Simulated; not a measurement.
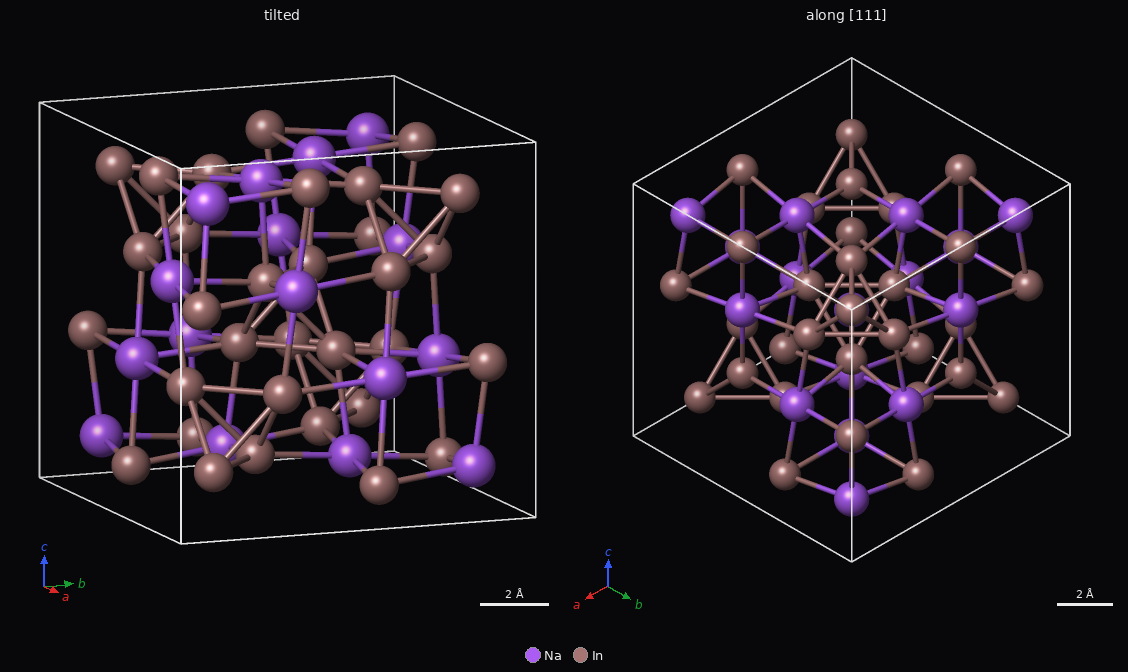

Structure drawing (ball-and-stick), viewed slightly off an axis and along [111]. One conventional unit cell is framed, with atoms on its boundary repeated.

- The stoichiometry is NaIn2.
- Its lattice is face-centred cubic, its space group Fd-3m (No. 227).
- Atoms per cell: 48 (16 Na, 32 In).
- Na is linked to six In in a distorted octahedral arrangement at about 3.2 Å. Each In atom has three Na and three In in a distorted trigonal prismatic arrangement (about 3.2 Å to Na, 3.1 Å to In) around it.
- The bonds build a three-dimensional framework.

The structure comes from a structure listed in the Materials Project. Earlier steps of the study may have refined or changed the cell and positions. The program was used for an electronic-structure calculation on it.

Run time: the PBE single point behind this (12 atoms in its input) needed 12 s of wall time on one thread of Intel Xeon Platinum 8375C (Ice Lake), with a peak memory of 0.72 GiB. The host was shared with other jobs. The program was a development build.
